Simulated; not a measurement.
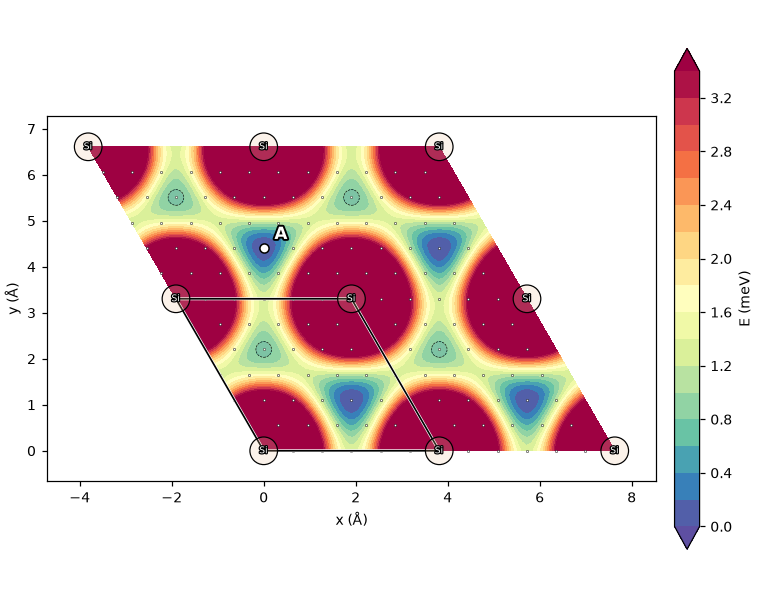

CO on a Si(001) slab cut from the P6_3/mmc phase, its upper half relaxed before the scan (6 atoms of substrate and one adsorbate in a 1 × 1 cell). CO (O end down) is moved over the surface cell at a fixed height above a rigid substrate; the origin of the map has the adsorbate above Si6; the height is held at 3.70 Å. Places are given modulo a cell vector. The map is drawn in real space over the plane of the surface. Grid: 6 × 6 points; 10 points were computed and 26 follow by symmetry. Energies are in meV, from the lowest grid point. With one adsorbate in each 1 × 1 cell, its nearest image is 3.8 Å away, so neighbouring adsorbates interact. At a fixed height the lowest place need not be the adsorption site. These are results of an electronic-structure code, DFT PBE+D3(BJ), scalar-relativistic, plane waves, PAW, not measurements. Settings: cutoff 420 eV, k-mesh 9×9×1, gaussian smearing 0.05 eV, no spin polarisation.

In the figure: filled contours, dots at the grid points, labelled circles for the atoms of the top layer and small ones for the second layer, the outline of one cell of the 2 × 2 shown, one colour for all values above the top of the scale, the point A. Between grid points the surface is interpolated.

Q: What is the easiest way out of the well at A, and how high is the barrier?

A: The easiest path leads from the well at a threefold hollow, (4/6, 2/6) of the cell vectors to the well at a threefold hollow over a second-layer Si atom, (2/6, 4/6) of the cell vectors, about 0.72 meV higher. Its highest point lies about 1.3 meV above the bottom of the first well on the interpolated surface, at about (0.48, 0.95) of the cell vectors. Seen from the upper well the barrier is about 0.62 meV. This is the barrier on the constrained surface; relaxing the other coordinates would change it.

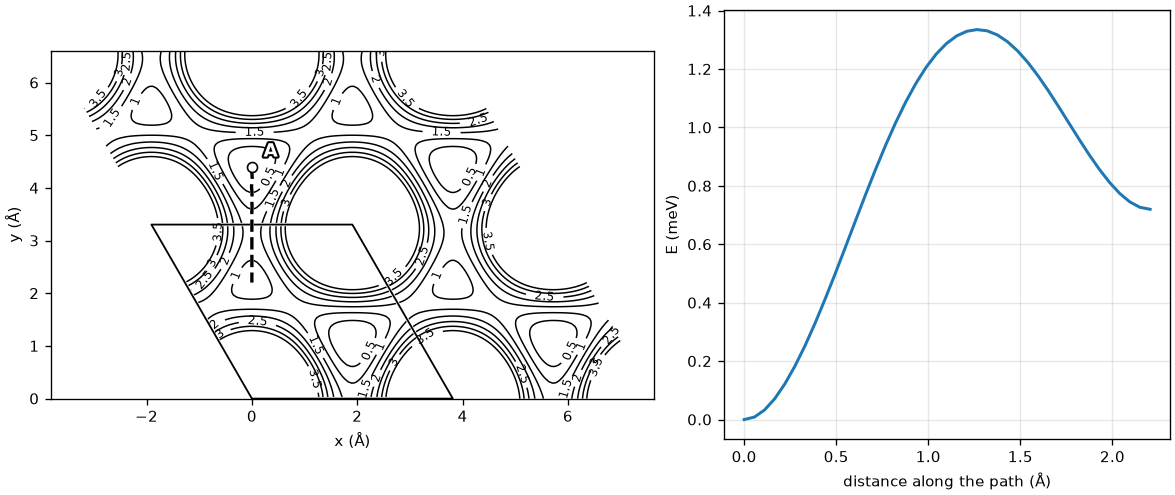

Drawn: contour lines labelled in meV (none above 3.5), a line along the lowest path, the outline of one cell of the 2 × 2 shown, the energy along the path at the right. Between grid points the surface is interpolated.

PAW datasets: the set soft_1.

Run time: the run behind this (8 atoms in its input) needed 2.8 min of wall time on one thread of Intel Xeon Platinum 8488C (Sapphire Rapids). Launch command: `dft run input.yaml --threads 1 --pin off --max-ram 3072MiB --backend cpu --events-out ev --progress --plain --runs-dir out`. The host was shared with other jobs. The program was a development build.
